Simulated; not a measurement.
# ZrN: a two-dimensional strain map

This session takes ZrN and sets out to map the energy over biaxial and axial strain.

Program: an electronic-structure code. Level of theory: DFT PBEsol, scalar-relativistic, plane waves, PAW. These are calculated values, not measurements.

## Step 1: Starting point

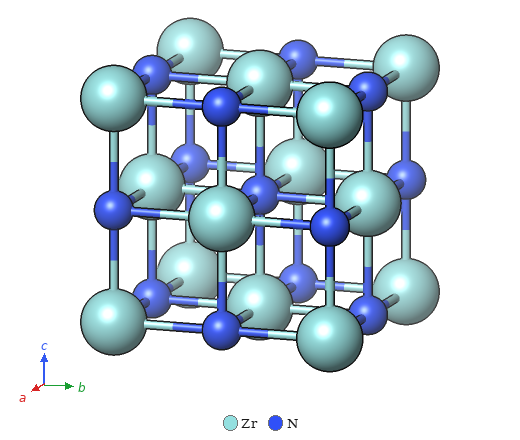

The starting structure, seen slightly off an axis (zirconium light teal, nitrogen blue). Atoms on the faces are drawn again on the opposite ones. The cell drawn here is the conventional one.

As a file:

```cif
data_structure
_symmetry_space_group_name_H-M 'P 1'
_symmetry_Int_Tables_number 1
_cell_length_a 3.2304
_cell_length_b 3.2304
_cell_length_c 3.2304
_cell_angle_alpha 60.000
_cell_angle_beta 60.000
_cell_angle_gamma 60.000
_cell_volume 23.84
loop_
_atom_site_label
_atom_site_type_symbol
_atom_site_fract_x
_atom_site_fract_y
_atom_site_fract_z
_atom_site_occupancy
Zr1 Zr 0.00000 0.00000 0.00000 1
N1 N 0.50000 0.50000 0.50000 1
```

No relaxation comes first: the listed cell is the starting point.

## Step 2: The reference cell

Reference values: F = -4510.9755 eV; pressure -2.80 GPa; largest force 0.000 eV/Å; gap on the mesh none (metal). It was computed beforehand with the settings of the runs below.

## Step 3: The scan: a two-dimensional strain map

The cell is strained by p along both x and y and by q along z, with fractional coordinates fixed.

## Step 4: p = -0.080, q = -0.080

input.yaml reads:

```yaml
crystal:
  lattice:
    - [0.0, 2.1014916, 2.1014916]
    - [2.1014916, 0.0, 2.1014916]
    - [2.1014916, 2.1014916, 0.0]
  atoms:
    - { symbol: Zr, position: [0.0, 0.0, 0.0] }
    - { symbol: "N", position: [0.5, 0.5, 0.5] }
basis:
  ecutwfc: 420
kpoints:
  mp_grid: { grid: [18, 18, 18] }
hamiltonian:
  xc: pbesol
scf:
  occupations: { method: gaussian, width: 0.15 }
output:
  forces: true
  stress: true
  eigenvalues: true
```

Output, shortened:

```text
Warning: RAYON_NUM_THREADS=1 ignored (pool sized by the plan → 1); use --threads N
[...]
Pseudopotentials: kind: paw
Pseudopotential: Zr, paw, valence charge 12, recommended cutoff 420 eV (normal), Zr.paw
Pseudopotential: N, paw, valence charge 5, recommended cutoff 420 eV (normal), N.paw
Functional definition: PBEsol
[...]
Crystal: 2 atoms, lattice volume = 18.561 Å³
Basis set: ecut = 420 eV, 339 PW (Γ), exchange–correlation on 40×40×40 points (8 copies of the dense FFT grid, shifted against one another)
Bands: 13, of which v1, the nominal top of the filled ones, is band 9 counted from 1 (8 counted from 0)
Symmetry: 48 space group operations
Space group: Fm-3m (ITA 225), of the structure as read, at distance tolerance 2.6e-5 Å
k-points: 195 of 5832
[...]
SCF iter   1: F=—  HF=-4509.633294 eV  |F-HF|=—  |Δ(HF+E_count)|=         —  Δρ=1.93e-2  dr2=7.27e-2  ethr=1.77e-3  ⟨swp⟩=5.0  Hψ=12988  notcnv=0
[...]
SCF iter   6: F=-4509.614202 eV  HF=-4509.614202 eV  |F-HF|=6.00e-11  |Δ(HF+E_count)|=   2.02e-9  Δρ=1.37e-6  dr2=7.89e-11  ethr=1.15e-10  ⟨swp⟩=3.2  Hψ=8985  notcnv=0
[...]
SCF converged after 6 iterations
Free energy (F): -4509.614202 eV
[...]
E sigma→0 (E₀):  -4509.611392 eV
Entropy (-TS):   -0.005620 eV (-2.810 meV/atom)
Fermi energy:    22.892244 eV
[...]
--- Forces (eV/Å), atoms counted from 1 ---
  atom   1  Zr    -0.00000000    -0.00000000     0.00000000
  atom   2  N      0.00000000     0.00000000    -0.00000000
[...]
--- Stress (GPa, compression-positive) ---
      107.160371       0.000000       0.000000
        0.000000     107.160371      -0.000000
        0.000000      -0.000000     107.160371
  P = ⅓ Tr σ = 107.1604 GPa (1071.604 kbar)
--- Band table (eV; the first three rows and the last of 195) ---
  k-point 0: bands = ["-25.9677", "-3.1423", "-3.1423", "-3.1423", "5.7955", "19.9772", "19.9772", "19.9772", "22.3241", "22.3241", "22.3241", "25.1269", "25.1269"]
[...]
```

It took 1.3 s on 1 thread of an x86-64 CPU, shared host; peak memory 0.39 GiB.

## Step 5: Point p = -0.080, q = 0.000

Changes to input.yaml since step 4:

```diff
@@ -2,4 +2,4 @@
   lattice:
-    - [0.0, 2.1014916, 2.1014916]
-    - [2.1014916, 0.0, 2.1014916]
+    - [0.0, 2.1014916, 2.28423]
+    - [2.1014916, 0.0, 2.28423]
     - [2.1014916, 2.1014916, 0.0]
```

Output, shortened:

```text
Warning: RAYON_NUM_THREADS=1 ignored (pool sized by the plan → 1); use --threads N
[...]
[... 4 set-up lines as earlier in the session ...]
[...]
Crystal: 2 atoms, lattice volume = 20.176 Å³
Basis set: ecut = 420 eV, 371 PW (Γ), exchange–correlation on 48×48×40 points (8 copies of the dense FFT grid, shifted against one another)
Bands: 13, of which v1, the nominal top of the filled ones, is band 9 counted from 1 (8 counted from 0)
Symmetry: 16 space group operations
Space group: I4/mmm (ITA 139), of the structure as read, at distance tolerance 2.7e-5 Å
k-points: 480 of 5832
[...]
SCF iter   1: F=—  HF=-4510.190341 eV  |F-HF|=—  |Δ(HF+E_count)|=         —  Δρ=1.44e-2  dr2=4.35e-2  ethr=1.77e-3  ⟨swp⟩=5.0  Hψ=31241  notcnv=0
[...]
SCF iter   6: F=-4510.179321 eV  HF=-4510.179321 eV  |F-HF|=6.00e-11  |Δ(HF+E_count)|=   6.17e-9  Δρ=1.76e-6  dr2=1.49e-10  ethr=1.48e-10  ⟨swp⟩=3.3  Hψ=22524  notcnv=0
[...]
SCF converged after 6 iterations
Free energy (F): -4510.179321 eV
[...]
E sigma→0 (E₀):  -4510.176432 eV
Entropy (-TS):   -0.005778 eV (-2.889 meV/atom)
Fermi energy:    21.104556 eV
[...]
--- Forces (eV/Å), atoms counted from 1 ---
  atom   1  Zr     0.00000000     0.00000000     0.00000000
  atom   2  N     -0.00000000    -0.00000000     0.00000000
[...]
--- Stress (GPa, compression-positive) ---
       88.395891       0.000000      -0.000000
        0.000000      88.395891      -0.000000
       -0.000000      -0.000000      17.162092
  P = ⅓ Tr σ = 64.6513 GPa (646.513 kbar)
--- Band table (eV; the first three rows and the last of 480) ---
  k-point 0: bands = ["-27.9213", "-5.3147", "-5.3147", "-5.3129", "4.1829", "17.8225", "18.4615", "18.4615", "19.8819", "20.9658", "20.9658", "21.7750", "23.7286"]
[...]
```

It took 3.2 s on 1 thread of an x86-64 CPU, shared host; peak memory 0.48 GiB.

## Step 6: At p = -0.080, q = 0.080

Changes to input.yaml since step 5:

```diff
@@ -2,4 +2,4 @@
   lattice:
-    - [0.0, 2.1014916, 2.28423]
-    - [2.1014916, 0.0, 2.28423]
+    - [0.0, 2.1014916, 2.4669684]
+    - [2.1014916, 0.0, 2.4669684]
     - [2.1014916, 2.1014916, 0.0]
```

Output, shortened:

```text
[...]
SCF converged after 6 iterations
Free energy (F): -4510.146369 eV
[...]
E sigma→0 (E₀):  -4510.142727 eV
Entropy (-TS):   -0.007282 eV (-3.641 meV/atom)
Fermi energy:    19.511020 eV
[...]
--- Forces (eV/Å), atoms counted from 1 ---
  atom   1  Zr    -0.00000000     0.00000000     0.00000000
  atom   2  N      0.00000000    -0.00000000    -0.00000000
[...]
--- Stress (GPa, compression-positive) ---
       72.802829       0.000000      -0.000000
        0.000000      72.802829      -0.000000
       -0.000000      -0.000000     -15.393528
  P = ⅓ Tr σ = 43.4040 GPa (434.040 kbar)
--- Band table (eV; the first three rows and the last of 480) ---
  k-point 0: bands = ["-29.6136", "-7.2377", "-7.1256", "-7.1256", "2.8219", "16.1759", "17.0604", "17.0604", "17.8677", "18.7000", "19.8317", "19.8317", "22.4330"]
[...]
```

It took 3.3 s on 1 thread of an x86-64 CPU, shared host; peak memory 0.48 GiB.

## Step 7: Point p = 0.000, q = -0.080

Changes to input.yaml since step 6:

```diff
@@ -2,5 +2,5 @@
   lattice:
-    - [0.0, 2.1014916, 2.4669684]
-    - [2.1014916, 0.0, 2.4669684]
-    - [2.1014916, 2.1014916, 0.0]
+    - [0.0, 2.28423, 2.1014916]
+    - [2.28423, 0.0, 2.1014916]
+    - [2.28423, 2.28423, 0.0]
   atoms:
```

Output, shortened:

```text
[...]
SCF converged after 6 iterations
Free energy (F): -4510.641343 eV
[...]
E sigma→0 (E₀):  -4510.638106 eV
Entropy (-TS):   -0.006474 eV (-3.237 meV/atom)
Fermi energy:    19.381983 eV
[...]
--- Forces (eV/Å), atoms counted from 1 ---
  atom   1  Zr     0.00000000     0.00000000    -0.00000000
  atom   2  N     -0.00000000    -0.00000000     0.00000000
[...]
--- Stress (GPa, compression-positive) ---
        7.373491       0.000000      -0.000000
        0.000000       7.373491      -0.000000
       -0.000000      -0.000000      69.769190
  P = ⅓ Tr σ = 28.1721 GPa (281.721 kbar)
--- Band table (eV; the first three rows and the last of 480) ---
  k-point 0: bands = ["-29.8238", "-7.4049", "-7.3511", "-7.3511", "2.7420", "16.3981", "16.3981", "17.0547", "18.6242", "18.6242", "19.5543", "20.5518", "20.6882"]
[...]
```

Wall time 3.2 s (1 thread of an x86-64 CPU, shared host); peak memory 0.49 GiB.

## Step 8: At p = 0.000, q = 0.080

Changes to input.yaml since step 7:

```diff
@@ -2,4 +2,4 @@
   lattice:
-    - [0.0, 2.28423, 2.1014916]
-    - [2.28423, 0.0, 2.1014916]
+    - [0.0, 2.28423, 2.4669684]
+    - [2.28423, 0.0, 2.4669684]
     - [2.28423, 2.28423, 0.0]
```

Output, shortened:

```text
Warning: RAYON_NUM_THREADS=1 ignored (pool sized by the plan → 1); use --threads N
[...]
[... 4 set-up lines as earlier in the session ...]
[...]
Crystal: 2 atoms, lattice volume = 25.744 Å³
Basis set: ecut = 420 eV, 517 PW (Γ), exchange–correlation on 48×48×48 points (8 copies of the dense FFT grid, shifted against one another)
Bands: 13, of which v1, the nominal top of the filled ones, is band 9 counted from 1 (8 counted from 0)
[... 1 set-up line as earlier in the session ...]
Space group: I4/mmm (ITA 139), of the structure as read, at distance tolerance 3.0e-5 Å
k-points: 480 of 5832
[...]
SCF iter   1: F=—  HF=-4510.757854 eV  |F-HF|=—  |Δ(HF+E_count)|=         —  Δρ=1.12e-2  dr2=3.22e-2  ethr=1.77e-3  ⟨swp⟩=5.0  Hψ=29792  notcnv=0
[...]
SCF iter   6: F=-4510.749902 eV  HF=-4510.749902 eV  |F-HF|=1.46e-11  |Δ(HF+E_count)|=   2.89e-9  Δρ=1.11e-6  dr2=1.25e-10  ethr=9.40e-11  ⟨swp⟩=2.8  Hψ=20979  notcnv=0
[...]
SCF converged after 6 iterations
Free energy (F): -4510.749902 eV
[...]
E sigma→0 (E₀):  -4510.746044 eV
Entropy (-TS):   -0.007717 eV (-3.858 meV/atom)
Fermi energy:    16.338156 eV
[...]
--- Forces (eV/Å), atoms counted from 1 ---
  atom   1  Zr    -0.00000000     0.00000000     0.00000000
  atom   2  N      0.00000000     0.00000000     0.00000000
[...]
--- Stress (GPa, compression-positive) ---
      -10.012949       0.000000       0.000000
        0.000000     -10.012949       0.000000
        0.000000       0.000000     -30.306514
  P = ⅓ Tr σ = -16.7775 GPa (-167.775 kbar)
--- Band table (eV; the first three rows and the last of 480) ---
  k-point 0: bands = ["-33.2852", "-11.0471", "-10.9695", "-10.9695", "0.3850", "13.6113", "13.8744", "13.8744", "15.4646", "16.2145", "16.2145", "16.6552", "18.2026"]
[...]
```

It took 3.5 s on 1 thread of an x86-64 CPU, shared host; peak memory 0.5 GiB.

## Step 9: Point p = 0.080, q = -0.080

Changes to input.yaml since step 8:

```diff
@@ -2,5 +2,5 @@
   lattice:
-    - [0.0, 2.28423, 2.4669684]
-    - [2.28423, 0.0, 2.4669684]
-    - [2.28423, 2.28423, 0.0]
+    - [0.0, 2.4669684, 2.1014916]
+    - [2.4669684, 0.0, 2.1014916]
+    - [2.4669684, 2.4669684, 0.0]
   atoms:
```

Output, shortened:

```text
Warning: RAYON_NUM_THREADS=1 ignored (pool sized by the plan → 1); use --threads N
[...]
[... 4 set-up lines as earlier in the session ...]
[...]
Crystal: 2 atoms, lattice volume = 25.579 Å³
Basis set: ecut = 420 eV, 479 PW (Γ), exchange–correlation on 48×48×48 points (8 copies of the dense FFT grid, shifted against one another)
Bands: 13, of which v1, the nominal top of the filled ones, is band 9 counted from 1 (8 counted from 0)
[... 1 set-up line as earlier in the session ...]
Space group: I4/mmm (ITA 139), of the structure as read, at distance tolerance 2.9e-5 Å
k-points: 480 of 5832
[...]
SCF iter   1: F=—  HF=-4510.329636 eV  |F-HF|=—  |Δ(HF+E_count)|=         —  Δρ=9.44e-3  dr2=2.25e-2  ethr=1.77e-3  ⟨swp⟩=5.0  Hψ=30141  notcnv=0
[...]
SCF iter   6: F=-4510.324381 eV  HF=-4510.324381 eV  |F-HF|=1.97e-10  |Δ(HF+E_count)|=   3.74e-9  Δρ=3.72e-6  dr2=2.53e-9  ethr=3.01e-10  ⟨swp⟩=3.6  Hψ=21529  notcnv=0
[...]
SCF converged after 6 iterations
Free energy (F): -4510.324381 eV
[...]
E sigma→0 (E₀):  -4510.319914 eV
Entropy (-TS):   -0.008933 eV (-4.466 meV/atom)
Fermi energy:    16.500433 eV
[...]
--- Forces (eV/Å), atoms counted from 1 ---
  atom   1  Zr    -0.00000000     0.00000000     0.00000000
  atom   2  N      0.00000000    -0.00000000     0.00000000
[...]
--- Stress (GPa, compression-positive) ---
      -27.948246       0.000000       0.000000
        0.000000     -27.948246       0.000000
        0.000000       0.000000      42.552902
  P = ⅓ Tr σ = -4.4479 GPa (-44.479 kbar)
--- Band table (eV; the first three rows and the last of 480) ---
  k-point 0: bands = ["-33.0466", "-10.8080", "-10.7812", "-10.7812", "0.4178", "13.6358", "13.6358", "14.5335", "15.7300", "15.7300", "16.2564", "16.9582", "17.1614"]
[...]
```

Wall time 3.5 s (1 thread of an x86-64 CPU, shared host); peak memory 0.49 GiB.

## Step 10: p = 0.080, q = 0.000

Changes to input.yaml since step 9:

```diff
@@ -2,4 +2,4 @@
   lattice:
-    - [0.0, 2.4669684, 2.1014916]
-    - [2.4669684, 0.0, 2.1014916]
+    - [0.0, 2.4669684, 2.28423]
+    - [2.4669684, 0.0, 2.28423]
     - [2.4669684, 2.4669684, 0.0]
```

Output, shortened:

```text
[...]
SCF converged after 6 iterations
Free energy (F): -4510.436674 eV
[...]
E sigma→0 (E₀):  -4510.432304 eV
Entropy (-TS):   -0.008739 eV (-4.369 meV/atom)
Fermi energy:    14.995999 eV
[...]
--- Forces (eV/Å), atoms counted from 1 ---
  atom   1  Zr    -0.00000000     0.00000000     0.00000000
  atom   2  N      0.00000000     0.00000000     0.00000000
[...]
--- Stress (GPa, compression-positive) ---
      -34.166659       0.000000       0.000000
        0.000000     -34.166659       0.000000
        0.000000       0.000000     -17.342842
  P = ⅓ Tr σ = -28.5587 GPa (-285.587 kbar)
--- Band table (eV; the first three rows and the last of 480) ---
  k-point 0: bands = ["-34.8317", "-12.6089", "-12.6089", "-12.5513", "-0.5924", "12.4902", "12.4902", "12.7434", "14.4458", "14.4458", "15.0822", "15.5498", "15.8483"]
[...]
```

Run time: 3.6 s. Hardware: 1 thread of an x86-64 CPU, shared host; peak memory 0.51 GiB.

## Step 11: Point p = 0.080, q = 0.080

Changes to input.yaml since step 10:

```diff
@@ -2,4 +2,4 @@
   lattice:
-    - [0.0, 2.4669684, 2.28423]
-    - [2.4669684, 0.0, 2.28423]
+    - [0.0, 2.4669684, 2.4669684]
+    - [2.4669684, 0.0, 2.4669684]
     - [2.4669684, 2.4669684, 0.0]
```

Output, shortened:

```text
[...]
SCF converged after 6 iterations
Free energy (F): -4510.019724 eV
[...]
E sigma→0 (E₀):  -4510.014460 eV
Entropy (-TS):   -0.010529 eV (-5.264 meV/atom)
Fermi energy:    13.701190 eV
[...]
--- Forces (eV/Å), atoms counted from 1 ---
  atom   1  Zr    -0.00000000     0.00000000    -0.00000000
  atom   2  N      0.00000000    -0.00000000     0.00000000
[...]
--- Stress (GPa, compression-positive) ---
      -38.344699      -0.000000       0.000000
        0.000000     -38.344699      -0.000000
        0.000000       0.000000     -38.344699
  P = ⅓ Tr σ = -38.3447 GPa (-383.447 kbar)
--- Band table (eV; the first three rows and the last of 195) ---
  k-point 0: bands = ["-36.3392", "-14.1211", "-14.1211", "-14.1211", "-1.4684", "11.4389", "11.4389", "11.4389", "13.3834", "13.3834", "13.3834", "14.8011", "14.8446"]
[...]
```

Run time: 2.1 s. Hardware: 1 thread of an x86-64 CPU, shared host; peak memory 0.42 GiB.

## Step 12: Point p = -0.080, q = -0.040

Changes to input.yaml since step 11:

```diff
@@ -2,5 +2,5 @@
   lattice:
-    - [0.0, 2.4669684, 2.4669684]
-    - [2.4669684, 0.0, 2.4669684]
-    - [2.4669684, 2.4669684, 0.0]
+    - [0.0, 2.1014916, 2.1928608]
+    - [2.1014916, 0.0, 2.1928608]
+    - [2.1014916, 2.1014916, 0.0]
   atoms:
```

Output, shortened:

```text
[...]
SCF converged after 6 iterations
Free energy (F): -4510.008955 eV
[...]
E sigma→0 (E₀):  -4510.006087 eV
Entropy (-TS):   -0.005736 eV (-2.868 meV/atom)
Fermi energy:    21.961321 eV
[...]
--- Forces (eV/Å), atoms counted from 1 ---
  atom   1  Zr     0.00000000     0.00000000     0.00000000
  atom   2  N      0.00000000    -0.00000000    -0.00000000
[...]
--- Stress (GPa, compression-positive) ---
       96.963108       0.000000      -0.000000
        0.000000      96.963108      -0.000000
       -0.000000      -0.000000      53.114084
  P = ⅓ Tr σ = 82.3468 GPa (823.468 kbar)
--- Band table (eV; the first three rows and the last of 480) ---
  k-point 0: bands = ["-26.9782", "-4.2796", "-4.2796", "-4.2521", "4.9490", "18.8126", "19.2026", "19.2026", "21.0407", "21.6127", "21.6127", "23.4945", "24.4141"]
[...]
```

Wall time 3.1 s (1 thread of an x86-64 CPU, shared host); peak memory 0.44 GiB.

## Step 13: p = -0.080, q = 0.040

Changes to input.yaml since step 12:

```diff
@@ -2,4 +2,4 @@
   lattice:
-    - [0.0, 2.1014916, 2.1928608]
-    - [2.1014916, 0.0, 2.1928608]
+    - [0.0, 2.1014916, 2.3755992]
+    - [2.1014916, 0.0, 2.3755992]
     - [2.1014916, 2.1014916, 0.0]
```

Output, shortened:

```text
Warning: RAYON_NUM_THREADS=1 ignored (pool sized by the plan → 1); use --threads N
[...]
[... 4 set-up lines as earlier in the session ...]
[...]
Crystal: 2 atoms, lattice volume = 20.983 Å³
Basis set: ecut = 420 eV, 411 PW (Γ), exchange–correlation on 48×48×40 points (8 copies of the dense FFT grid, shifted against one another)
Bands: 13, of which v1, the nominal top of the filled ones, is band 9 counted from 1 (8 counted from 0)
[... 1 set-up line as earlier in the session ...]
Space group: I4/mmm (ITA 139), of the structure as read, at distance tolerance 2.8e-5 Å
k-points: 480 of 5832
[...]
SCF iter   1: F=—  HF=-4510.211512 eV  |F-HF|=—  |Δ(HF+E_count)|=         —  Δρ=1.23e-2  dr2=3.22e-2  ethr=1.77e-3  ⟨swp⟩=5.0  Hψ=30761  notcnv=0
[...]
SCF iter   6: F=-4510.203477 eV  HF=-4510.203477 eV  |F-HF|=8.64e-11  |Δ(HF+E_count)|=   1.11e-8  Δρ=1.64e-6  dr2=1.26e-10  ethr=1.68e-10  ⟨swp⟩=3.1  Hψ=22389  notcnv=0
[...]
SCF converged after 6 iterations
Free energy (F): -4510.203477 eV
[...]
E sigma→0 (E₀):  -4510.200282 eV
Entropy (-TS):   -0.006390 eV (-3.195 meV/atom)
Fermi energy:    20.303942 eV
[...]
--- Forces (eV/Å), atoms counted from 1 ---
  atom   1  Zr    -0.00000000     0.00000000     0.00000000
  atom   2  N      0.00000000     0.00000000    -0.00000000
[...]
--- Stress (GPa, compression-positive) ---
       80.900075       0.000000       0.000000
        0.000000      80.900075      -0.000000
        0.000000       0.000000      -5.572025
  P = ⅓ Tr σ = 52.0760 GPa (520.760 kbar)
--- Band table (eV; the first three rows and the last of 480) ---
  k-point 0: bands = ["-28.7983", "-6.3122", "-6.2582", "-6.2582", "3.4796", "16.9552", "17.7498", "17.7498", "18.8320", "20.1581", "20.3739", "20.3739", "23.0703"]
[...]
```

Wall time 3.3 s (1 thread of an x86-64 CPU, shared host); peak memory 0.48 GiB.

## Step 14: p = -0.040, q = -0.080

Changes to input.yaml since step 13:

```diff
@@ -2,5 +2,5 @@
   lattice:
-    - [0.0, 2.1014916, 2.3755992]
-    - [2.1014916, 0.0, 2.3755992]
-    - [2.1014916, 2.1014916, 0.0]
+    - [0.0, 2.1928608, 2.1014916]
+    - [2.1928608, 0.0, 2.1014916]
+    - [2.1928608, 2.1928608, 0.0]
   atoms:
```

Output, shortened:

```text
[...]
SCF converged after 6 iterations
Free energy (F): -4510.374751 eV
[...]
E sigma→0 (E₀):  -4510.371860 eV
Entropy (-TS):   -0.005782 eV (-2.891 meV/atom)
Fermi energy:    21.032250 eV
[...]
--- Forces (eV/Å), atoms counted from 1 ---
  atom   1  Zr     0.00000000     0.00000000     0.00000000
  atom   2  N     -0.00000000    -0.00000000    -0.00000000
[...]
--- Stress (GPa, compression-positive) ---
       45.719680       0.000000      -0.000000
        0.000000      45.719680      -0.000000
       -0.000000      -0.000000      86.768359
  P = ⅓ Tr σ = 59.4026 GPa (594.026 kbar)
--- Band table (eV; the first three rows and the last of 480) ---
  k-point 0: bands = ["-27.9786", "-5.3975", "-5.3538", "-5.3538", "4.1525", "18.0636", "18.0636", "18.4597", "20.3554", "20.3554", "20.8861", "22.6978", "23.0653"]
[...]
```

Wall time 3.1 s (1 thread of an x86-64 CPU, shared host); peak memory 0.48 GiB.

## Step 15: p = -0.040, q = 0.000

Changes to input.yaml since step 14:

```diff
@@ -2,4 +2,4 @@
   lattice:
-    - [0.0, 2.1928608, 2.1014916]
-    - [2.1928608, 0.0, 2.1014916]
+    - [0.0, 2.1928608, 2.28423]
+    - [2.1928608, 0.0, 2.28423]
     - [2.1928608, 2.1928608, 0.0]
```

Output, shortened:

```text
[...]
SCF converged after 6 iterations
Free energy (F): -4510.824884 eV
[...]
E sigma→0 (E₀):  -4510.821573 eV
Entropy (-TS):   -0.006622 eV (-3.311 meV/atom)
Fermi energy:    19.321650 eV
[...]
--- Forces (eV/Å), atoms counted from 1 ---
  atom   1  Zr     0.00000000     0.00000000    -0.00000000
  atom   2  N      0.00000000     0.00000000    -0.00000000
[...]
--- Stress (GPa, compression-positive) ---
       31.826743       0.000000      -0.000000
        0.000000      31.826743      -0.000000
       -0.000000      -0.000000       6.656206
  P = ⅓ Tr σ = 23.4366 GPa (234.366 kbar)
--- Band table (eV; the first three rows and the last of 480) ---
  k-point 0: bands = ["-29.8861", "-7.4289", "-7.4200", "-7.4200", "2.7195", "16.3931", "16.6504", "16.6504", "18.5452", "19.0206", "19.0206", "20.5916", "21.3944"]
[...]
```

Wall time 3.4 s (1 thread of an x86-64 CPU, shared host); peak memory 0.48 GiB.

## Step 16: Point p = -0.040, q = 0.080

Changes to input.yaml since step 15:

```diff
@@ -2,4 +2,4 @@
   lattice:
-    - [0.0, 2.1928608, 2.28423]
-    - [2.1928608, 0.0, 2.28423]
+    - [0.0, 2.1928608, 2.4669684]
+    - [2.1928608, 0.0, 2.4669684]
     - [2.1928608, 2.1928608, 0.0]
```

Output, shortened:

```text
Warning: RAYON_NUM_THREADS=1 ignored (pool sized by the plan → 1); use --threads N
[...]
[... 4 set-up lines as earlier in the session ...]
[...]
Crystal: 2 atoms, lattice volume = 23.726 Å³
Basis set: ecut = 420 eV, 461 PW (Γ), exchange–correlation on 48×48×48 points (8 copies of the dense FFT grid, shifted against one another)
Bands: 13, of which v1, the nominal top of the filled ones, is band 9 counted from 1 (8 counted from 0)
[... 2 set-up lines as earlier in the session ...]
k-points: 480 of 5832
[...]
SCF iter   1: F=—  HF=-4510.698934 eV  |F-HF|=—  |Δ(HF+E_count)|=         —  Δρ=1.03e-2  dr2=2.47e-2  ethr=1.77e-3  ⟨swp⟩=5.0  Hψ=30096  notcnv=0
[...]
SCF iter   6: F=-4510.692973 eV  HF=-4510.692973 eV  |F-HF|=5.18e-10  |Δ(HF+E_count)|=   1.03e-8  Δρ=3.61e-6  dr2=1.47e-9  ethr=3.00e-10  ⟨swp⟩=3.6  Hψ=23802  notcnv=0
[...]
SCF converged after 6 iterations
Free energy (F): -4510.692973 eV
[...]
E sigma→0 (E₀):  -4510.689295 eV
Entropy (-TS):   -0.007358 eV (-3.679 meV/atom)
Fermi energy:    17.860500 eV
[...]
--- Forces (eV/Å), atoms counted from 1 ---
  atom   1  Zr     0.00000000     0.00000000    -0.00000000
  atom   2  N      0.00000000    -0.00000000    -0.00000000
[...]
--- Stress (GPa, compression-positive) ---
       21.884028       0.000000      -0.000000
        0.000000      21.884028      -0.000000
       -0.000000      -0.000000     -24.812472
  P = ⅓ Tr σ = 6.3185 GPa (63.185 kbar)
--- Band table (eV; the first three rows and the last of 480) ---
  k-point 0: bands = ["-31.5290", "-9.2453", "-9.1410", "-9.1410", "1.5107", "14.8390", "15.3565", "15.3565", "16.6229", "17.6457", "17.9084", "17.9084", "20.1936"]
[...]
```

Wall time 3.5 s (1 thread of an x86-64 CPU, shared host); peak memory 0.49 GiB.

[end of part 1 of 2]
